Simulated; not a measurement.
**MnZn: one change and its effect**

System: MnZn (Amm2, 2 atoms in the cell).
Method of run A: DFT PBEsol, scalar-relativistic, plane waves, PAW, spin-polarised.

The structure derives from an entry of the Crystallography Open Database. Text and figures count atoms from 1; the logs count them from 0 in places.

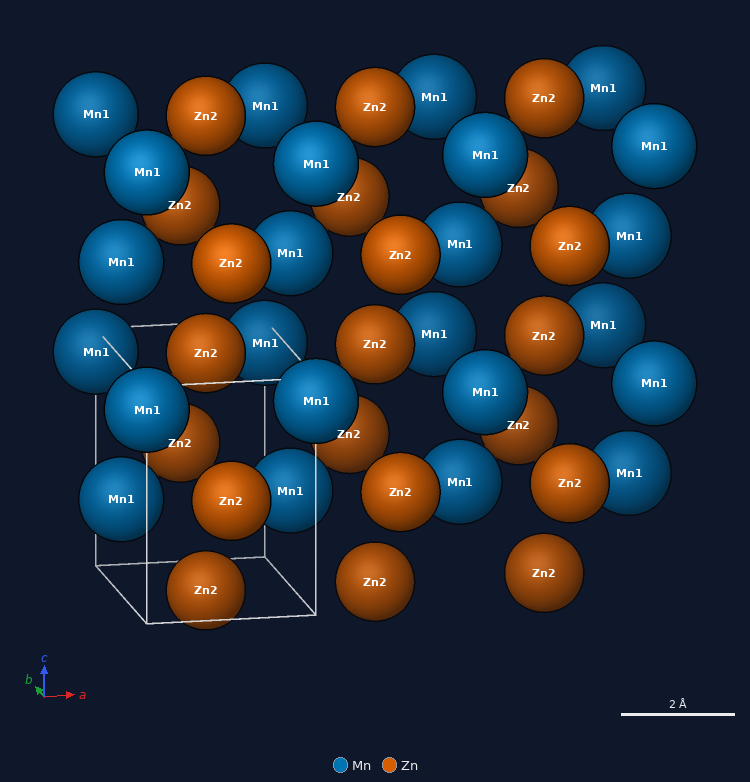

**Figure 1.** The input geometry (spheres-only view of the cell 2 times as large as that of the calculation, set on its symmetry axes, repeated 3 × 1 × 2, seen slightly off an axis; atoms are numbered from 1 in the order of the input). An atom can appear more than once, as a periodic image.

**Input file, run A**
```yaml
crystal:
  lattice:
    - [3.07, 0.0, 0.0]
    - [0.0, 3.07, 0.0]
    - [0.0, 0.0, 3.07]
  atoms:
    - { symbol: Mn, position: [-0.0977198697, 0.0, -0.0977198697], spin: 3.67 }
    - { symbol: Zn, position: [0.5, 0.5, 0.5] }
basis:
  ecutwfc: 420
kpoints:
  mp_grid: { grid: [16, 16, 16] }
hamiltonian:
  xc: pbesol
scf:
  occupations: { method: gaussian, width: 0.15 }
output:
  forces: true
  stress: true
  eigenvalues: true
  populations: true
magnetization:
  spin_polarized: true
```

Launched with:
```bash
dft run input.yaml --threads 1 --pin off --max-ram 2560MiB --backend cpu --events-out ev --progress --plain --runs-dir out
```

Hardware: 1 thread of Arm Neoverse V2, 24 GiB of memory available, shared host.

**Output, shortened to warnings, some set-up lines, iterations and results (run A)**
```
Basis set: ecut = 420 eV, 587 PW (Γ), exchange–correlation on 48×48×48 points (8 copies of the dense FFT grid, shifted against one another)
Symmetry: 4 space group operations
k-points: 657 of 4096 (time reversal used)
Initial density: superposition of atomic densities (chi_scale 0.1, normalization cell)
[...]
SCF iter   1: F=—  HF=-7148.662803 eV  |F-HF|=—  |Δ(HF+E_count)|=         —  Δρ=4.55e-2 (↑3.33e-2 ↓4.55e-2)  dr2=1.42e0  dr2_m=3.65e-2  M=3.342 μB ∫|m|=3.529 μB  β_m=0.30  …
SCF iter   2: F=—  HF=-7148.572101 eV  |F-HF|=—  |Δ(HF+E_count)|=   9.07e-2  Δρ=2.00e-2 (↑1.48e-2 ↓2.00e-2)  dr2=4.07e-1  dr2_m=1.10e-2  M=3.359 μB ∫|m|=3.575 μB  β_m=0.38  …
SCF iter   3: F=—  HF=-7148.742212 eV  |F-HF|=—  |Δ(HF+E_count)|=   1.70e-1  Δρ=8.67e-3 (↑8.67e-3 ↓8.39e-3)  dr2=4.72e-2  dr2_m=8.79e-3  M=3.287 μB ∫|m|=3.533 μB  β_m=0.48  …
SCF iter   4: F=—  HF=-7148.818764 eV  |F-HF|=—  |Δ(HF+E_count)|=   7.66e-2  Δρ=7.97e-3 (↑7.97e-3 ↓6.40e-3)  dr2=5.49e-2  dr2_m=1.04e-3  M=3.277 μB ∫|m|=3.552 μB  β_m=0.42  …
SCF iter   5: F=—  HF=-7148.848291 eV  |F-HF|=—  |Δ(HF+E_count)|=   2.95e-2  Δρ=4.50e-3 (↑4.33e-3 ↓4.50e-3)  dr2=1.94e-3  dr2_m=3.96e-3  M=3.222 μB ∫|m|=3.503 μB  β_m=0.71  …
SCF iter   6: F=—  HF=-7148.862640 eV  |F-HF|=—  |Δ(HF+E_count)|=   1.43e-2  Δρ=3.55e-3 (↑3.55e-3 ↓1.73e-3)  dr2=1.59e-3  dr2_m=1.68e-3  M=3.168 μB ∫|m|=3.461 μB  β_m=0.72  …
SCF iter   7: F=—  HF=-7148.861974 eV  |F-HF|=—  |Δ(HF+E_count)|=   6.66e-4  Δρ=2.63e-3 (↑2.63e-3 ↓6.41e-4)  dr2=1.73e-3  dr2_m=4.35e-4  M=3.148 μB ∫|m|=3.443 μB  β_m=0.86  …
SCF iter   8: F=—  HF=-7148.861976 eV  |F-HF|=—  |Δ(HF+E_count)|=   1.71e-6  Δρ=5.24e-4 (↑5.24e-4 ↓1.37e-4)  dr2=9.85e-5  dr2_m=1.18e-5  M=3.154 μB ∫|m|=3.448 μB  β_m=0.81  …
SCF iter   9: F=—  HF=-7148.861981 eV  |F-HF|=—  |Δ(HF+E_count)|=   5.16e-6  Δρ=1.59e-4 (↑1.59e-4 ↓6.29e-5)  dr2=1.28e-5  dr2_m=8.68e-7  M=3.155 μB ∫|m|=3.449 μB  β_m=0.91  …
SCF iter  10: F=—  HF=-7148.861985 eV  |F-HF|=—  |Δ(HF+E_count)|=   4.06e-6  Δρ=2.09e-5 (↑2.02e-5 ↓2.09e-5)  dr2=2.56e-7  dr2_m=6.85e-9  M=3.157 μB ∫|m|=3.450 μB  β_m=0.81  …
SCF iter  11: F=—  HF=-7148.861985 eV  |F-HF|=—  |Δ(HF+E_count)|=   1.10e-7  Δρ=1.61e-5 (↑1.61e-5 ↓5.19e-6)  dr2=1.09e-7  dr2_m=9.22e-9  M=3.157 μB ∫|m|=3.450 μB  β_m=0.74  …
SCF iter  12: F=—  HF=-7148.861985 eV  |F-HF|=—  |Δ(HF+E_count)|=   5.39e-9  Δρ=1.16e-6 (↑1.16e-6 ↓1.07e-6)  dr2=2.81e-10  dr2_m=2.15e-10  M=3.157 μB ∫|m|=3.450 μB  β_m=0.84  …
SCF iter  13: F=-7148.861985 eV  HF=-7148.861985 eV  |F-HF|=1.93e-9  |Δ(HF+E_count)|=  2.44e-10  Δρ=1.67e-6 (↑1.67e-6 ↓1.05e-6)  dr2=2.09e-9  dr2_m=3.38e-11  M=3.157 μB …
SCF 1 converged in 13 iterations: F = -7148.861985 eV  dr2 = 2.09e-9
SCF converged after 13 iterations
Magnetization: 3.1567 μB (15.0783 up, 11.9217 down)
Absolute magnetization: 3.4507 μB (∫|ρ↑−ρ↓|, with the PAW one-centre terms)
Spin contamination: 0.1105 ħ² per cell (⟨S²⟩ above its minimum at these occupations)
Per-site moments (μB) at R_I (Å): [(3.004079517153788, 0.9591556406477533), (-0.018664060771371314, 0.9591556406477533)]
Free energy (F): -7148.861985 eV
Harris-Foulkes:  -7148.861985 eV  (|F-HF|=1.93e-9)
Internal energy: -7148.847384 eV  (E = F + TS)
E sigma→0 (E₀):  -7148.854684 eV
Entropy (-TS):   -0.014601 eV (-7.301 meV/atom)
Fermi energy:    12.847214 eV
--- Per-component energies (eV) ---
  E_band       = -189.874862
  E_kinetic    = 435.523354
  E_local      = -3478.699323  (includes V_loc(G=0)·N_el)
  E_nonlocal   = 858.198018
  E_hartree    = 1441.710243
  E_xc         = -248.725704
  E_vxc        = -197.702329  (∫ρ·V_xc dr)
  E_paw        = -3059.608765  (= ΣΔE_a)
  E_vpaw       = -690.616948  (= ΣTr[D̂ρ^β])
  E_aug_tail   = -0.000355  (compensation charges beyond the density's cutoff)
  E_ewald      = -3098.211856
  E_core_change = 0.967005  (= ΣΔE_core)
  E_smearing   = -0.014601  (= −TS)
  E_closure    = 0.000000  (closes the sum)
  Σ components = -7148.861985   (vs F -7148.861985, Δ=0.00e0)
--- Forces (eV/Å), atoms counted from 1 ---
  atom   1  Mn     1.61893484     0.00000000     1.61893484
  atom   2  Zn    -1.61893939     0.00000000    -1.61893939
  max |Σ_I F_I| component: 4.55e-6 eV/Å
--- Stress (GPa, compression-positive) ---
       -5.001934       0.000000       6.993372
        0.000000      -0.467981       0.000000
        6.993372       0.000000      -5.001934
  P = ⅓ Tr σ = -3.4906 GPa (-34.906 kbar)
--- Löwdin populations: 2 sites ---
  site symbol       q [e]    m [muB]
     0     Mn     15.0822     3.3293
     1     Zn     11.2016    -0.0270
  spilling = 0.026525 (of n_electrons = 27.000000)
```

Run B used a changed input.

**The two runs side by side**

| quantity | run A | run B |
| --- | --- | --- |
| outcome | converged | converged |
| free energy per atom (eV) | −3574.4310 | −3574.5968 |
| energy per atom, smearing taken to zero (eV) | −3574.4273 | −3574.5928 |
| gap on the mesh (eV) | 0.00 | 0.00 |
| net moment of the cell (μB) | 3.16 | 3.22 |
| absolute moment of the cell (μB) | 3.45 | 3.52 |
| pressure (GPa) | −3.49 | −8.93 |
| largest force (eV/Å) | 2.290 | 0.938 |
| SCF iterations | 13 | 12 |
| irreducible k-points | 657 | 657 |
| plane waves at Γ | 587 | 587 |
| wall time (shared host) | 1.8 min | 1.9 min |

Which change of the input explains these differences?

The change (lines with − go, lines with + come):
```diff
-    - { symbol: Mn, position: [-0.0977198697, 0.0, -0.0977198697], spin: 3.67 }
+    - { symbol: Mn, position: [-0.0488599349, 0.0, -0.0488599349], spin: 3.67 }
```

With the same functional and potentials, run B lies 165.9 meV per atom lower. The net moment of the cell goes from 3.16 to 3.22 μB. The pressure goes from −3.49 to −8.93 GPa. The largest force goes from 2.290 to 0.938 eV/Å. The SCF takes 12 iterations against 13.

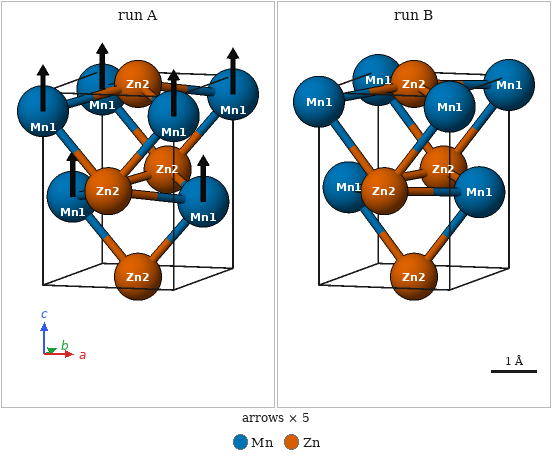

**Figure 2.** The two input geometries at one scale (ball-and-stick view of the cell 2 times as large as that of the calculation, set on its symmetry axes, seen slightly off an axis). The black arrows on the first give the shifts of the atoms relative to the cell, magnified 5 times. The largest move is that of Mn1, 0.21 Å. Zn stays in place. The lattice vectors keep their values. Among the contacts that change: Mn1–Zn2 2.325 → 2.489 Å.

**Output, shortened to warnings, some set-up lines, iterations and results (run B)**
```
Basis set: ecut = 420 eV, 587 PW (Γ), exchange–correlation on 48×48×48 points (8 copies of the dense FFT grid, shifted against one another)
Symmetry: 4 space group operations
k-points: 657 of 4096 (time reversal used)
Initial density: superposition of atomic densities (chi_scale 0.1, normalization cell)
[...]
SCF iter   1: F=—  HF=-7149.035731 eV  |F-HF|=—  |Δ(HF+E_count)|=         —  Δρ=4.23e-2 (↑3.21e-2 ↓4.23e-2)  dr2=1.32e0  dr2_m=2.13e-2  M=3.373 μB ∫|m|=3.568 μB  β_m=0.30  …
SCF iter   2: F=—  HF=-7148.939658 eV  |F-HF|=—  |Δ(HF+E_count)|=   9.61e-2  Δρ=1.75e-2 (↑1.45e-2 ↓1.75e-2)  dr2=3.45e-1  dr2_m=9.21e-3  M=3.393 μB ∫|m|=3.616 μB  β_m=0.37  …
SCF iter   3: F=—  HF=-7149.084820 eV  |F-HF|=—  |Δ(HF+E_count)|=   1.45e-1  Δρ=7.34e-3 (↑7.34e-3 ↓7.10e-3)  dr2=4.21e-2  dr2_m=4.33e-3  M=3.334 μB ∫|m|=3.587 μB  β_m=0.48  …
SCF iter   4: F=—  HF=-7149.156582 eV  |F-HF|=—  |Δ(HF+E_count)|=   7.18e-2  Δρ=8.47e-3 (↑8.47e-3 ↓5.24e-3)  dr2=4.86e-2  dr2_m=1.36e-3  M=3.323 μB ∫|m|=3.605 μB  β_m=0.41  …
SCF iter   5: F=—  HF=-7149.179825 eV  |F-HF|=—  |Δ(HF+E_count)|=   2.32e-2  Δρ=3.59e-3 (↑3.10e-3 ↓3.59e-3)  dr2=2.06e-3  dr2_m=1.84e-3  M=3.280 μB ∫|m|=3.568 μB  β_m=0.70  …
SCF iter   6: F=—  HF=-7149.193858 eV  |F-HF|=—  |Δ(HF+E_count)|=   1.40e-2  Δρ=2.38e-3 (↑2.38e-3 ↓1.54e-3)  dr2=4.88e-4  dr2_m=9.31e-4  M=3.231 μB ∫|m|=3.531 μB  β_m=0.74  …
SCF iter   7: F=—  HF=-7149.193753 eV  |F-HF|=—  |Δ(HF+E_count)|=   1.05e-4  Δρ=2.55e-3 (↑2.55e-3 ↓6.72e-4)  dr2=1.42e-3  dr2_m=4.74e-4  M=3.213 μB ∫|m|=3.515 μB  β_m=0.87  …
SCF iter   8: F=—  HF=-7149.193669 eV  |F-HF|=—  |Δ(HF+E_count)|=   8.45e-5  Δρ=4.40e-4 (↑4.40e-4 ↓3.42e-4)  dr2=1.55e-4  dr2_m=1.85e-6  M=3.215 μB ∫|m|=3.516 μB  β_m=0.80  …
SCF iter   9: F=—  HF=-7149.193692 eV  |F-HF|=—  |Δ(HF+E_count)|=   2.39e-5  Δρ=9.32e-5 (↑9.32e-5 ↓7.75e-5)  dr2=7.90e-6  dr2_m=1.36e-7  M=3.219 μB ∫|m|=3.519 μB  β_m=0.90  …
SCF iter  10: F=—  HF=-7149.193696 eV  |F-HF|=—  |Δ(HF+E_count)|=   3.63e-6  Δρ=1.23e-5 (↑8.71e-6 ↓1.23e-5)  dr2=4.39e-8  dr2_m=9.08e-9  M=3.220 μB ∫|m|=3.521 μB  β_m=0.84  …
SCF iter  11: F=—  HF=-7149.193696 eV  |F-HF|=—  |Δ(HF+E_count)|=   1.50e-8  Δρ=1.06e-5 (↑1.06e-5 ↓3.50e-6)  dr2=4.77e-8  dr2_m=4.26e-9  M=3.220 μB ∫|m|=3.521 μB  β_m=0.81  …
SCF iter  12: F=-7149.193696 eV  HF=-7149.193696 eV  |F-HF|=2.72e-10  |Δ(HF+E_count)|=   3.21e-9  Δρ=1.05e-6 (↑4.14e-7 ↓1.05e-6)  dr2=3.78e-10  dr2_m=8.19e-11  M=3.220 μB …
SCF 1 converged in 12 iterations: F = -7149.193696 eV  dr2 = 3.78e-10
SCF converged after 12 iterations
Magnetization: 3.2201 μB (15.1101 up, 11.8899 down)
Absolute magnetization: 3.5208 μB (∫|ρ↑−ρ↓|, with the PAW one-centre terms)
Spin contamination: 0.1157 ħ² per cell (⟨S²⟩ above its minimum at these occupations)
Per-site moments (μB) at R_I (Å): [(3.1528529938205696, 1.0265097931018239), (-0.04506161993178404, 1.0265097931018239)]
Free energy (F): -7149.193696 eV
Harris-Foulkes:  -7149.193696 eV  (|F-HF|=2.72e-10)
Internal energy: -7149.177407 eV  (E = F + TS)
E sigma→0 (E₀):  -7149.185551 eV
Entropy (-TS):   -0.016290 eV (-8.145 meV/atom)
Fermi energy:    12.867549 eV
--- Per-component energies (eV) ---
  E_band       = -188.471282
  E_kinetic    = 434.279745
  E_local      = -3428.545433  (includes V_loc(G=0)·N_el)
  E_nonlocal   = 858.463597
  E_hartree    = 1417.950970
  E_xc         = -248.211319
  E_vxc        = -197.048906  (∫ρ·V_xc dr)
  E_paw        = -3060.138725  (= ΣΔE_a)
  E_vpaw       = -691.520867  (= ΣTr[D̂ρ^β])
  E_aug_tail   = -0.000374  (compensation charges beyond the density's cutoff)
  E_ewald      = -3123.942873
  E_core_change = 0.967005  (= ΣΔE_core)
  E_smearing   = -0.016290  (= −TS)
  E_closure    = 0.000000  (closes the sum)
  Σ components = -7149.193696   (vs F -7149.193696, Δ=0.00e0)
--- Forces (eV/Å), atoms counted from 1 ---
  atom   1  Mn     0.66330816     0.00000000     0.66330816
  atom   2  Zn    -0.66330861     0.00000000    -0.66330861
  max |Σ_I F_I| component: 4.46e-7 eV/Å
--- Stress (GPa, compression-positive) ---
       -9.190195       0.000000       1.801299
        0.000000      -8.409816       0.000000
        1.801299       0.000000      -9.190195
  P = ⅓ Tr σ = -8.9301 GPa (-89.301 kbar)
--- Löwdin populations: 2 sites ---
  site symbol       q [e]    m [muB]
     0     Mn     15.0542     3.4090
     1     Zn     11.2059    -0.0386
  spilling = 0.027404 (of n_electrons = 27.000000)
```

For run B: The cell is under a tension of 8.9 GPa at this level, so it is not at its equilibrium volume.
